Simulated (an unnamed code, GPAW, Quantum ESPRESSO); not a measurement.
# Bands by layer and vacuum level of monolayer H-WTe2, part 7 of 8

How far below the vacuum do the levels of monolayer H-WTe2 lie, and where along the normal do they sit?

unnamed code, Quantum ESPRESSO 7.5 and GPAW 26.7.0; DFT, LDA, plane-wave PAW, default files, scalar-relativistic (the session's first sound run).

So far. Step 4 (Bands by layer): The largest force component on a free atom is 0.124 eV/Å. The relaxation held a dispersion term that this run leaves out, so the two needn't agree; the term doesn't enter the levels.

## Step 11: GPAW, plane waves

This step: DFT, LDA, PAW datasets of GPAW, plane waves, scalar-relativistic (GPAW 26.7.0).

GPAW, with its own PAW datasets and plane waves, is a further check on the main run's cell.

File run.py:

```python
import json
import numpy as np
from ase import Atoms
from ase.parallel import paropen
from gpaw import GPAW, PW, FermiDirac, Mixer, MixerDif, setup_paths

atoms = Atoms(['Te', 'W', 'Te'],
              cell=[[3.560595, 0.0, 0.0], [-1.780298, 3.083566, 0.0], [0.0, 0.0, 18.586574]],
              scaled_positions=[[0.333333, 0.666667, 0.594593], [0.0, -0.0, 0.5], [0.333333, 0.666667, 0.405407]],
              pbc=(True, True, True))
params = dict(mode=PW(420),
              xc='LDA',
              kpts={'size': (12, 12, 1), 'gamma': True},
              occupations=FermiDirac(0.02),
              nbands=-8,
              maxiter=200,
              txt='gs.txt',
              mixer=Mixer(0.05, 8, 80))
atoms.calc = calc = GPAW(**params)
atoms.get_potential_energy()
ef = calc.get_fermi_level()
nk, ns = len(calc.get_ibz_k_points()), calc.get_number_of_spins()
out = dict(free=atoms.get_potential_energy(force_consistent=True), ef=ef, nel=calc.get_number_of_electrons(), cell=atoms.cell[:], frac=atoms.get_scaled_positions(wrap=False),
           eig=[[calc.get_eigenvalues(k, s) for k in range(nk)] for s in range(ns)], forces=atoms.get_forces(apply_constraint=False))
out['v'] = calc.get_electrostatic_potential().mean(axis=(0, 1))
out['site_potential'] = calc.get_atomic_electrostatic_potentials()
dos = calc.dos(shift_fermi_level=False)
e = ef + np.arange(-30, 12, 0.05)
out['e'], out['dos'] = e - ef, dos.raw_dos(e, width=0.12)
kpts = [[0.333333, 0.333333, 0.0], [0.316667, 0.316667, 0.0], [0.3, 0.3, 0.0], [0.283333, 0.283333, 0.0], ..., [0.35, 0.3, 0.0]]  # list cut here
bands = calc.fixed_density(kpts=kpts, symmetry='off', txt='bands.txt', convergence={'bands': -2})
out['band_e'] = [[bands.get_eigenvalues(k, s) for k in range(len(kpts))] for s in range(ns)]
bands.write('bands.gpw', mode='all')
with paropen('out.json', 'w') as f:
    json.dump(out, f, default=lambda a: a.tolist())
```

On the command line:

```console
$ OMP_NUM_THREADS=1 mpirun -n 4 gpaw python run.py > run.log
```

Numbers of over 12 decimals in the logs are rounded to 6 here.

The log of the run:

```text
__  _  _
 | _ |_)|_||  |
 |__||  | ||/\| - 26.7.0

units:  Angstrom and eV
cores:  4
OpenMP: True

Versions:

Paths:

Git-hashes:

OMP_NUM_THREADS: 1

Environment variables:
  GPAW_CPUPY:          False
  GPAW_DEBUG:          False
  GPAW_MPI_BACKEND:    cgpaw
  GPAW_MPI_OPTIONS:    None
  GPAW_NO_C_EXTENSION: False
  GPAW_NO_GPU_MPI:     False
  GPAW_TRACE:          False
  GPAW_USE_GPUS:       False

Input parameters:
  mode=PW(ecut=420.0),
  kpts=MonkhorstPack(size=(12, 12, 1), gamma=True),
  maxiter=200,
  mixer=Pulay(name='pulay', nmaxold=8, beta=0.05, weight=80, sigma=0.015, g_ss=None),
  nbands=-8,
  occupations=Occupations(name='fermi-dirac', width=0.02, fixmagmom=False),
  xc=XC(name='LDA')

Diagonalizing LCAO Hamiltonian
Converting LCAO to pw mode

         Te

       W
         Te

Atoms  # Å, Bohr magnetons
|   | symbol |         x |        y |         z |    initial magnetic moments |
|---|--------|-----------|----------|-----------|-----------------------------|
| 0 |     Te | -0.000002 | 2.055712 | 11.051447 | ( 0.0000,  0.0000,  0.0000) |
| 1 |      W |  0.000000 | 0.000000 |  9.293287 | ( 0.0000,  0.0000,  0.0000) |
| 2 |     Te | -0.000002 | 2.055712 |  7.535127 | ( 0.0000,  0.0000,  0.0000) |

Unit cell  # Å
| periodic |         x |        y |         z |   lengths |     angles |
|----------|-----------|----------|-----------|-----------|------------|
|      yes |  3.560595 | 0.000000 |  0.000000 |  3.560595 |  90.000000 |
|      yes | -1.780298 | 3.083566 |  0.000000 |  3.560595 |  90.000000 |
|      yes |  0.000000 | 0.000000 | 18.586574 | 18.586574 | 120.000005 |

Number of symmetries: 2
Symmetry operations  # r_c * U_cc + t_c -> r_c
|   | kind |            matrix            |
|---|------|------------------------------|
| 0 |  E   |  1, 0, 0,  0, 1, 0,  0, 0, 1 |
| 1 |  σ   |  1, 0, 0,  0, 1, 0,  0, 0,-1 |

BZ-sampling:
  Number of BZ points: 144
  Number of IBZ points: 74

  Monkhorst-Pack size: [12, 12, 1]
  Monkhorst-Pack shift: [0.041667, 0.041667, 0.0]

K-points  # in reciprocal-cell coordinates
|     |                                coordinates |     weight |
|-----|--------------------------------------------|------------|
|   0 | ( -0.00000000,  -0.00000000,   0.00000000) | 0.00694444 |
|   1 | ( -0.00000000,   0.08333333,   0.00000000) | 0.01388889 |
|   2 | ( -0.00000000,   0.16666667,   0.00000000) | 0.01388889 |
|   3 | ( -0.00000000,   0.25000000,   0.00000000) | 0.01388889 |
|   4 | ( -0.00000000,   0.33333333,   0.00000000) | 0.01388889 |
|   5 | ( -0.00000000,   0.41666667,   0.00000000) | 0.01388889 |
|   6 | ( -0.00000000,   0.50000000,   0.00000000) | 0.00694444 |
|   7 | (  0.08333333,  -0.41666667,   0.00000000) | 0.01388889 |
|   8 | (  0.08333333,  -0.33333333,   0.00000000) | 0.01388889 |
|   9 | (  0.08333333,  -0.25000000,   0.00000000) | 0.01388889 |
| ... |                                            |            |
|  73 | (  0.50000000,   0.50000000,   0.00000000) | 0.00694444 |

Plane wave coefficients: 4038
Cutoff: 420.0 eV

Spin-components: 1 (collinear spins)
Bands:           21
Projectors:      16
Spin-degeneracy: 2
Datatype:        complex128

  Storage: CPU
  Wave functions: 98_088_480 bytes (24_522_120 per core)
  Projectors: 107_430_240 bytes (26_857_560 per core)

Parallelization:
  kpt:    4
  domain: 1
  band:   1

Density:
  Valence electrons: 26.0
  Components: 1
  Grid points: [18 18 90]
  Charge: 0.0  # |e|

Potential:
  Grid points: [18 18 90]

species:
  Te:
    name:    Tellurium
    Z:       52.0
    valence: 6
    core:    46
    charge:  0.0  # [|e|]
    file:    Te.LDA.gz
    compensation charges:
      type: gauss
      rc: 0.36  # [Å]
      lmax: 2
    cutoffs:
      filter: 2.09  # [Å]
      core: 3.17  # [Å]
    projectors
    | kind |    occ | energy [eV] | rcut [Å] |
    |------|--------|-------------|----------|
    |   5s |  2.000 |     -15.337 |    1.180 |
    |   5p |  4.000 |      -6.113 |    1.196 |
    |    s |        |      11.875 |    1.180 |
    |    p |        |      21.098 |    1.196 |
    |    d |        |       0.000 |    1.238 |

    Using partial waves for Te as LCAO basis

  W:
    name:    Tungsten
    Z:       74.0
    valence: 14
    core:    60
    charge:  0.0  # [|e|]
    file:    W.LDA.gz
    compensation charges:
      type: gauss
      rc: 0.40  # [Å]
      lmax: 2
    cutoffs:
      filter: 2.36  # [Å]
      core: 3.02  # [Å]
    projectors
    | kind |    occ | energy [eV] | rcut [Å] |
    |------|--------|-------------|----------|
    |   5s |  2.000 |     -79.053 |    1.344 |
    |   6s |  2.000 |      -5.886 |    1.344 |
    |   5p |  6.000 |     -43.417 |    1.355 |
    |   6p |  0.000 |      -1.469 |    1.355 |
    |   5d |  4.000 |      -4.693 |    1.228 |
    |    d |        |      22.518 |    1.228 |

    Using partial waves for W as LCAO basis

Reference energy: -807791.098500  # eV

eigensolver:
  PPCG
  Converge bands: occupied
  niter=2

density mixing:
  Pulay-Mixer
  Linear mixing parameters: 0.05
  Old densities: 8
  Fourier metric: weight=80, sigma=0.015

occupation numbers:
  Fermi-Dirac:
    width: 0.0200  # eV

poisson solver:
  ecut: 3360.0  # eV

xc functional:
  name: None

convergence criteria:
- Maximum [total energy] change in last 3 cyles: 0.0005 eV / valence electron
- Maximum integral of absolute [dens]ity change: 0.0001 electrons / valence electron
- Maximum integral of absolute [eigenst]ate change: 4e-08 eV^2 / valence electron
maximum number of iterations: 200

SCF iterations
|iter     |      energy | eigst |  dens |
|---------|-------------|-------|-------|
|iter:   1|  -21.000554 | -0.04 |       |
|iter:   2|  -20.915224 | -1.63 | -1.18 |
|iter:   3|  -20.775994 | -2.29 | -1.23 |
|iter:   4|  -20.690675 | -2.29 | -1.34 |
|iter:   5|  -20.684640 | -2.94 | -1.66 |
|iter:   6|  -20.679834c| -3.16 | -1.85 |
|iter:   7|  -20.680924c| -3.49 | -2.45 |
|iter:   8|  -20.679741c| -3.69 | -2.52 |
|iter:   9|  -20.679677c| -4.88 | -3.10 |
|iter:  10|  -20.679678c| -5.47 | -3.45 |
|iter:  11|  -20.679675c| -5.98 | -3.74 |
|iter:  12|  -20.679675c| -6.36 | -4.10c|
|iter:  13|  -20.679675c| -6.89 | -4.56c|
|iter:  14|  -20.679675c| -7.24 | -4.91c|
|iter:  15|  -20.679675c| -7.58c| -5.10c|

Converged in 15 steps
Energy contributions relative to reference atoms: (reference = -807791.098500)

Energy contributions:
  Kinetic:          23.015742
  Coulomb:         -22.669950
  Zero:              0.039382
  External:          0.000000
  Xc:              -21.064848
  Entropy:          -0.000000
  Spinorbit:         0.000000
  ----------------------------
  Free energy:     -20.679675
  Extrapolated:    -20.679675

dipole moment: (-12.366248, -8.155439, -0.000517)  # |e|*Ang

Fermi level: 0.190
Eigenvalues  # (at kpt = [-0.000, -0.000, 0.000])
| band index |      eig [eV] | occ [0-2] |
|------------|---------------|-----------|
|          0 |       -73.895 |     2.000 |
|        ... |               |           |
|          5 |       -12.051 |     2.000 |
|          6 |        -5.795 |     2.000 |
|          7 |        -2.281 |     2.000 |
|          8 |        -2.281 |     2.000 |
|          9 |        -2.010 |     2.000 |
|         10 |        -1.295 |     2.000 |
|         11 |        -1.295 |     2.000 |
|         12 |        -0.610 |     2.000 |
|         13 |         2.835 |     0.000 |
|         14 |         2.835 |     0.000 |
|         15 |         3.177 |     0.000 |
|         16 |         3.177 |     0.000 |
|         17 |         3.889 |     0.000 |
|         18 |         4.474 |     0.000 |
|         19 |         4.951 |     0.000 |
|         20 |         5.640 |     0.000 |

Gap: 0.950 eV
Transition (v -> c):
  (s=0, k=52, n=12, [0.33, 0.33, 0.00]) -> (s=0, k=52, n=13, [0.33, 0.33, 0.00])
No difference between direct/indirect transitions

Forces  # eV/Ang
|        x |        y |        z |
|----------|----------|----------|
|  0.00001 | -0.00001 |  0.01817 |  # Te   0
| -0.00003 |  0.00002 |  0.00000 |  # W    1
|  0.00001 | -0.00001 | -0.01817 |  # Te   2

```

This step gave:

```
free energy                                                         : -20.68 eV
Fermi energy                                                        : 0.1897 eV
gap on the k-mesh                                                   : 0.9498 eV
ionisation potential, upper face                                    : 5.102 eV
upper vacuum level less the lowest empty level (Kohn–Sham affinity) : 4.152 eV
ionisation potential, lower face                                    : 5.102 eV
```

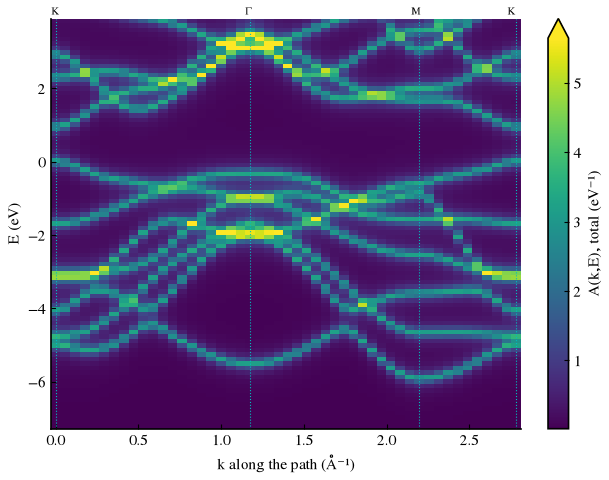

A(k,E), total over k along the path and E. Zero: valence-band maximum.

Peaks of A(k,E) at the labelled points: for each region the eleven nearest the zero at most, each over 6 % of that point's highest, and the highest may be left out; weight and spread sum the levels within three half widths or 0.3 eV, so near peaks share levels. Peaks of the spectral function, the first 40 of 76 rows:

```tsv
point	weight on	E (eV)	A (1/eV)	weight near the peak	rms spread of levels (eV)
K	total	-4.96	3.749	2	0.116
K	total	-4.74	3.783	2	0.116
K	total	-4.04	3.344	1	0
K	total	-3.1	5.202	2	0.049
K	total	-1.68	3.238	1	0
K	total	0	3.249	1	0
K	total	0.96	3.25	1	0
K	total	2.32	3.311	1	0
K	total	2.92	3.289	1	0
K	top	-4.96	0.97	0.502	0.116
K	top	-4.74	0.921	0.502	0.116
K	top	-4.04	0.87	0.259	0
K	top	-3.08	1.69	0.643	0.049
K	top	-1.68	0.921	0.285	0
K	top	0	0.366	0.112	0
K	top	2.32	0.932	0.288	0
K	top	2.92	0.395	0.114	0
K	middle	-4.96	0.291	0.184	0.113
K	middle	-4.74	0.418	0.184	0.113
K	middle	-4.04	0.517	0.155	0
K	middle	-3.16	1.011	0.32	0.019
K	middle	-1.68	0.486	0.148	0
K	middle	0	1.966	0.609	0
K	middle	0.96	2.151	0.668	0
K	middle	2.32	0.751	0.216	0
K	middle	2.92	1.734	0.539	0
Γ	total	-5.5	3.191	1	0
Γ	total	-1.98	6.789	3	0.128
Γ	total	-1.72	4.094	3	0.128
Γ	total	-1	6.557	2	0
Γ	total	-0.32	3.369	1	0
Γ	total	3.12	6.885	2	0
Γ	total	3.46	6.946	2	0
Γ	top	-5.5	0.795	0.249	0
Γ	top	-1.98	0.805	0.54	0.132
Γ	top	-1.72	1.163	0.54	0.132
Γ	top	-1	1.054	0.318	0
Γ	top	-0.32	0.723	0.217	0
Γ	top	3.12	2.334	0.675	0
Γ	top	3.46	2.496	0.723	0
```

From the valence-band maximum. Table of planar mean, electrostatic potential by z:

```tsv
z (Å)	planar mean, electrostatic potential (eV)
0	5.10
1	5.10
2	5.10
3	5.10
4	5.10
5	5.05
6	4.20
7	-7.56
8	-10.7
9	-14.0
10	-5.81
11	-19.7
12	0.586
13	4.82
14	5.09
15	5.10
16	5.10
17	5.10
18	5.10
```

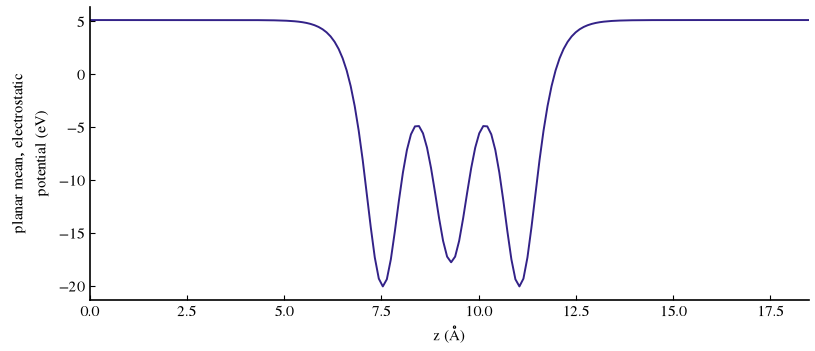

Planar mean, electrostatic potential, plotted against z.

The DOS has structure finer than the step of the table below, so its rows give means over 1 eV, whole bins alone (the curve runs from -14.3 to 4.88 eV). Peaks (eV: height): -11.0: 3.36, -3.5: 3.76, -1.5: 6.94, -0.5: 3.70, 2.0: 5.04, 2.4: 4.35, 4.0: 3.98.

Table of DOS by E, zero at the valence-band maximum; means over each step:

```tsv
E (eV)	DOS (states/eV/cell)
-13	0.295
-12	0.885
-11	2.50
-10	0.325
-9	0
-8	0
-7	0
-6	0.372
-5	2.02
-4	2.28
-3	2.44
-2	2.71
-1	3.26
0	0.911
1	0.416
2	3.82
3	1.97
4	2.61
```

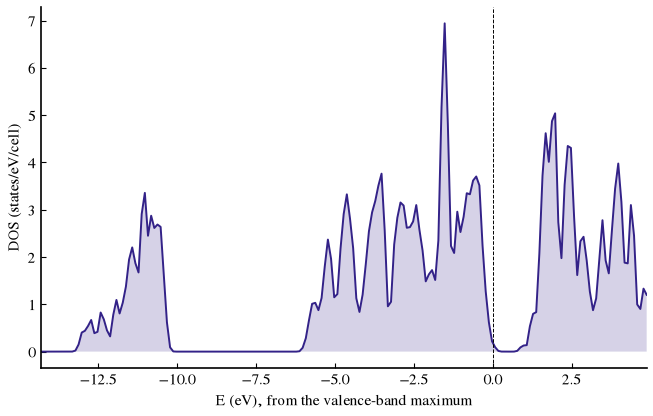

DOS, plotted against E.

Levels are drawn here with a half width of 0.1 eV, so heights of A(k,E) don't compare between steps with other widths.

(Part 7 of 8 ends here.)

[Logs are printed without paths, hosts, clocks, repeated set-up lines and the standing remarks that a program may print on its own settings, such as how far it seeks lower states.]

[Hosts, paths, dates, database ids (printed as entryN), source tags and the programs' standing remarks are cut or masked in the printed files.]

[Maps of the electrostatic potential energy from the unnamed code leave out the sawtooth potential of an applied field or a dipole correction, so their vacuum need not be flat; work functions include it.]
